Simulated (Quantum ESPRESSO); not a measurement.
**Monolayer H-MoS2: surface electronic structure**

Wanted: the bands by layer, the work function or ionisation potential, and valence spectra of monolayer H-MoS2.

What experiments report for this system:
- Band energy, valence band maximum at K above that at Gamma: 0.16 eV (scanning tunnelling spectroscopy; monolayer grown on HOPG; 77 K; Difference of STS thresholds assigned to K and Gamma; monolayer on graphite). “Determination of band alignment in the single-layer MoS2/WSe2 heterojunction”, 2015, pmc:4518320.
- Spin–orbit splitting, valence band splitting at K: 144 meV (ARPES, EDC fit, hv=31 eV; MBE-grown epitaxial monolayer islands on graphene/Ir(111); 20 K; From a fit to the energy distribution curve at K; supported on graphene/Ir(111)). “Narrow photoluminescence peak of epitaxial MoS2 on graphene/Ir(111)”, 2018, arxiv:1809.01886.
- Spin–orbit splitting, valence band splitting at K: 145 meV (ARPES; epitaxial monolayer on gold; Literature value cited from ref. 46; epitaxial monolayer on gold, substrate interaction possible). Quoted in “Excitons, trions and Rydberg states in monolayer MoS2 revealed by low temperature photocurrent spectroscopy”, 2020, arxiv:2004.02526.

Calculated with Quantum ESPRESSO 7.5; DFT, PBE, plane waves, ultrasoft GBRV pseudopotentials, scalar-relativistic, in the first sound run; inputs show where later runs differ.

## (1) Set-up

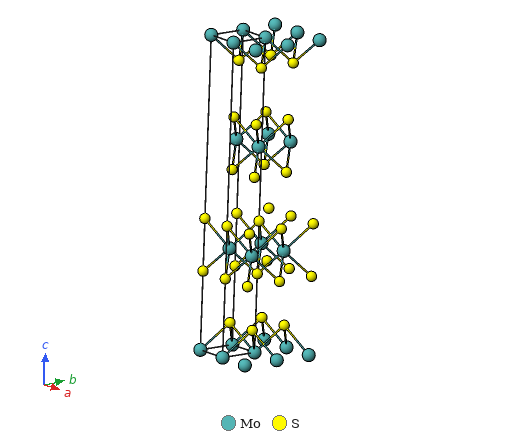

The cell as given, slightly off an axis (molybdenum teal, sulfur yellow). 2×2×1 cells are drawn. This picture shows the conventional cell, with its axes. Bonds to atoms that aren't drawn are left out. Some periodic images of atoms are drawn too.

## (2) The crystal that the slab is cut from: self-consistent run

The crystal itself, as given and without relaxation, is the reference for what the surface changes.

scf.in reads:

```
&control
  calculation = 'scf'
  prefix = 'pes'
  outdir = './tmp'
  pseudo_dir = './pp'
  tprnfor = .true.
  tstress = .true.
/
&system
  ibrav = 0
  nat = 3
  ntyp = 2
  ecutwfc = 40.0
  ecutrho = 200.0
  occupations = 'smearing'
  nbnd = 25
  smearing = 'fd'
  degauss = 0.00147
/
&electrons
  conv_thr = 3e-09
  mixing_beta = 0.5
  electron_maxstep = 120
/
ATOMIC_SPECIES
Mo 95.9500 mo_pbe_v1.uspp.F.UPF
S 32.0600 s_pbe_v1.4.uspp.F.UPF
CELL_PARAMETERS angstrom
 1.580000000 0.912213425 6.150000000
 -1.580000000 0.912213425 6.150000000
 0.000000000 -1.824426851 6.150000000
ATOMIC_POSITIONS crystal
Mo 0.000000000 0.000000000 0.000000000
S 0.417000000 0.417000000 0.417000000
S 0.250000000 0.250000000 0.250000000
K_POINTS automatic
10 10 10 0 0 0
```

Command:

```bash
$ OMP_NUM_THREADS=1 mpirun -n 8 pw.x -nk 8 -in scf.in > scf.out
```

The log of the run:

```text
Program PWSCF v.7.5 starts

     This program is part of the open-source Quantum ESPRESSO suite
     for quantum simulation of materials; please cite
         "P. Giannozzi et al., J. Phys.:Condens. Matter 21 395502 (2009);
         "P. Giannozzi et al., J. Phys.:Condens. Matter 29 465901 (2017);
         "P. Giannozzi et al., J. Chem. Phys. 152 154105 (2020);
          URL
     in publications or presentations arising from this work. More details at

     Parallel version (MPI & OpenMP), running on       8 processor cores
     Number of MPI processes:                 8
     Threads/MPI process:                     1

     MPI processes distributed on     1 nodes
     3658 MiB available memory on the printing compute node when the environment starts

     Current dimensions of program PWSCF are:
     Max number of different atomic species (ntypx) = 10
     Max number of k-points (npk) =  40000
     Max angular momentum in pseudopotentials (lmaxx) =  4
     Message from routine setup:
     using ibrav=0 with symmetry is DISCOURAGED, use correct ibrav instead

     K-points division:     npool     =       8
     Subspace diagonalization in iterative solution of the eigenvalue problem:
     a serial algorithm will be used

     G-vector sticks info
     --------------------
     sticks:   dense  smooth     PW     G-vecs:    dense   smooth      PW
     Sum        1125     899    309                17207    12227    2469

     Using Slab Decomposition

     bravais-lattice index     =            0
     lattice parameter (alat)  =      12.1224  a.u.
     unit-cell volume          =     358.9025 (a.u.)^3
     number of atoms/cell      =            3
     number of atomic types    =            2
     number of electrons       =        26.00
     number of Kohn-Sham states=           25
     kinetic-energy cutoff     =      40.0000  Ry
     charge density cutoff     =     200.0000  Ry
     scf convergence threshold =      3.0E-09
     mixing beta               =       0.5000
     number of iterations used =            8  plain     mixing
     Exchange-correlation=  SLA  PW   PBX  PBC
                           (   1   4   3   4   0   0   0)

     celldm(1)=  12.122418  celldm(2)=   0.000000  celldm(3)=   0.000000
     celldm(4)=   0.000000  celldm(5)=   0.000000  celldm(6)=   0.000000

     crystal axes: (cart. coord. in units of alat)
               a(1) = (   0.246301   0.142202   0.958704 )
               a(2) = (  -0.246301   0.142202   0.958704 )
               a(3) = (   0.000000  -0.284404   0.958704 )

     reciprocal axes: (cart. coord. in units 2 pi/alat)
               b(1) = (  2.030034  1.172041  0.347691 )
               b(2) = ( -2.030034  1.172041  0.347691 )
               b(3) = (  0.000000 -2.344081  0.347691 )

     PseudoPot. # 1 for Mo read from file:
     ./pp/mo_pbe_v1.uspp.F.UPF
     Pseudo is Ultrasoft + core correction, Zval = 14.0
     Generated by new atomic code, or converted to UPF format
     Using radial grid of  889 points,  6 beta functions with:
                l(1) =   0
                l(2) =   0
                l(3) =   1
                l(4) =   1
                l(5) =   2
                l(6) =   2
     Q(r) pseudized with  6 coefficients,  rinner =    1.000   1.000   1.000
                                                       1.000   1.000

     PseudoPot. # 2 for S  read from file:
     ./pp/s_pbe_v1.4.uspp.F.UPF
     Pseudo is Ultrasoft + core correction, Zval =  6.0
     Generated by new atomic code, or converted to UPF format
     Using radial grid of  907 points,  6 beta functions with:
                l(1) =   0
                l(2) =   0
                l(3) =   1
                l(4) =   1
                l(5) =   2
                l(6) =   2
     Q(r) pseudized with  8 coefficients,  rinner =    1.300   1.300   1.300
                                                       1.300   1.300

     atomic species   valence    mass     pseudopotential
     Mo               14.00    95.95000     Mo( 1.00)
     S                 6.00    32.06000     S ( 1.00)

      6 Sym. Ops. (no inversion) found

   Cartesian axes

     site n.     atom                  positions (alat units)
         1        Mo     tau(   1) = (   0.0000000   0.0000000   0.0000000  )
         2        S      tau(   2) = (  -0.0000000  -0.0000000   1.1993393  )
         3        S      tau(   3) = (   0.0000000  -0.0000000   0.7190283  )

     number of k points=   116  Fermi-Dirac smearing, width (Ry)=  0.0015

     Number of k-points >= 100: set verbosity='high' to print them.

     Dense  grid:    17207 G-vectors     FFT dimensions: (  60,  60,  60)

     Smooth grid:    12227 G-vectors     FFT dimensions: (  50,  50,  50)

     Estimated max dynamical RAM per process >      42.07 MB

     Estimated total dynamical RAM >     307.19 MB

     Initial potential from superposition of free atoms

     starting charge      25.9989, renormalised to      26.0000
     Starting wfcs are   21 randomized atomic wfcs +    4 random wfcs

     total cpu time spent up to now is        2.6 secs

     per-process dynamical memory:    40.1 Mb

     Self-consistent Calculation

     iteration #  1     ecut=    40.00 Ry     beta= 0.50
     Davidson diagonalization with overlap
     ethr =  1.00E-02,  avg # of iterations =  6.7

     Threshold (ethr) on eigenvalues was too large:
     Diagonalizing with lowered threshold

     Davidson diagonalization with overlap
     ethr =  4.42E-04,  avg # of iterations =  1.9

     total cpu time spent up to now is       15.2 secs

     total energy              =    -187.69464774 Ry
     estimated scf accuracy    <       0.11971484 Ry

     iteration #  2     ecut=    40.00 Ry     beta= 0.50
     Davidson diagonalization with overlap
     ethr =  4.60E-04,  avg # of iterations =  2.2

     total cpu time spent up to now is       20.8 secs

     total energy              =    -187.69814212 Ry
     estimated scf accuracy    <       0.11511857 Ry

     iteration #  3     ecut=    40.00 Ry     beta= 0.50
     Davidson diagonalization with overlap
     ethr =  4.43E-04,  avg # of iterations =  1.0

     total cpu time spent up to now is       25.4 secs

     total energy              =    -187.72115793 Ry
     estimated scf accuracy    <       0.04700274 Ry

     iteration #  4     ecut=    40.00 Ry     beta= 0.50
     Davidson diagonalization with overlap
     ethr =  1.81E-04,  avg # of iterations =  1.1

     total cpu time spent up to now is       30.0 secs

     total energy              =    -187.72722479 Ry
     estimated scf accuracy    <       0.00089838 Ry

     iteration #  5     ecut=    40.00 Ry     beta= 0.50
     Davidson diagonalization with overlap
     ethr =  3.46E-06,  avg # of iterations =  6.2

     total cpu time spent up to now is       36.2 secs

     total energy              =    -187.72729143 Ry
     estimated scf accuracy    <       0.00001622 Ry

     iteration #  6     ecut=    40.00 Ry     beta= 0.50
     Davidson diagonalization with overlap
     ethr =  6.24E-08,  avg # of iterations =  4.0

     total cpu time spent up to now is       42.7 secs

     total energy              =    -187.72730184 Ry
     estimated scf accuracy    <       0.00000852 Ry

     iteration #  7     ecut=    40.00 Ry     beta= 0.50
     Davidson diagonalization with overlap
     ethr =  3.28E-08,  avg # of iterations =  1.4

     total cpu time spent up to now is       47.5 secs

     total energy              =    -187.72730371 Ry
     estimated scf accuracy    <       0.00000183 Ry

     iteration #  8     ecut=    40.00 Ry     beta= 0.50
     Davidson diagonalization with overlap
     ethr =  7.05E-09,  avg # of iterations =  1.0

     total cpu time spent up to now is       52.0 secs

     total energy              =    -187.72730398 Ry
     estimated scf accuracy    <       0.00000004 Ry

     iteration #  9     ecut=    40.00 Ry     beta= 0.50
     Davidson diagonalization with overlap
     ethr =  1.39E-10,  avg # of iterations =  2.6

     total cpu time spent up to now is       57.8 secs

     total energy              =    -187.72730399 Ry
     estimated scf accuracy    <          5.8E-09 Ry

     iteration # 10     ecut=    40.00 Ry     beta= 0.50
     Davidson diagonalization with overlap
     ethr =  2.24E-11,  avg # of iterations =  2.2

     total cpu time spent up to now is       63.2 secs

     End of self-consistent calculation

     Number of k-points >= 100: set verbosity='high' to print the bands.

     the Fermi energy is    11.6489 ev

!    total energy              =    -187.72730400 Ry
     estimated scf accuracy    <          1.2E-10 Ry
     smearing contrib. (-TS)   =      -0.00000000 Ry
     internal energy E=F+TS    =    -187.72730400 Ry

     The total energy is F=E-TS. E is the sum of the following terms:
     one-electron contribution =     -87.40318021 Ry
     hartree contribution      =      54.98694473 Ry
     xc contribution           =     -36.36067150 Ry
     ewald contribution        =    -118.95039701 Ry

     convergence has been achieved in  10 iterations

     Forces acting on atoms (cartesian axes, Ry/au):

     atom    1 type  1   force =     0.00000000   -0.00000000    0.00336848
     atom    2 type  2   force =     0.00000000   -0.00000000    0.01622039
     atom    3 type  2   force =     0.00000000   -0.00000000   -0.01958887

     Total force =     0.025655     Total SCF correction =     0.000005

     Computing stress (Cartesian axis) and pressure

          total   stress  (Ry/bohr**3)                   (kbar)     P=       50.59
   0.00028988  -0.00000000   0.00000000           42.64       -0.00        0.00
   0.00000000   0.00028988   0.00000000            0.00       42.64        0.00
  -0.00000000   0.00000000   0.00045194           -0.00        0.00       66.48

     XML data file, charge density, pseudopotentials, collected wavefunctions

     Called by init_run:

     Called by electrons:

     Called by c_bands:

     Called by *egterg:

     Called by h_psi:
                                        0.00s GPU  (     624 calls)

     General routines

     Parallel routines

=------------------------------------------------------------------------------=
   JOB DONE.
=------------------------------------------------------------------------------=
```

Wall time 65 s (8 MPI ranks of Arm Neoverse N1, shared host); 8.6 min of CPU time.

Numbers from this step:

* free energy: -2554.1601 eV
* Fermi energy: 11.65 eV
* pressure: 5.059 GPa
* gap on the k-mesh: 0.9561 eV

At this level the gap is 0.96 eV on the k-mesh of the self-consistent run, which can miss the band edges.

(Continued in part 2 of 9.)

[Logs are printed without paths, hosts, clocks, repeated set-up lines and the standing remarks that a program may print on its own settings, such as how far it seeks lower states.]

[Hosts, paths, dates, database ids (printed as entryN), source tags and the programs' standing remarks are cut or masked in the printed files.]

[Maps of the electrostatic potential energy from the unnamed code leave out the sawtooth potential of an applied field or a dipole correction, so their vacuum need not be flat; work functions include it.]
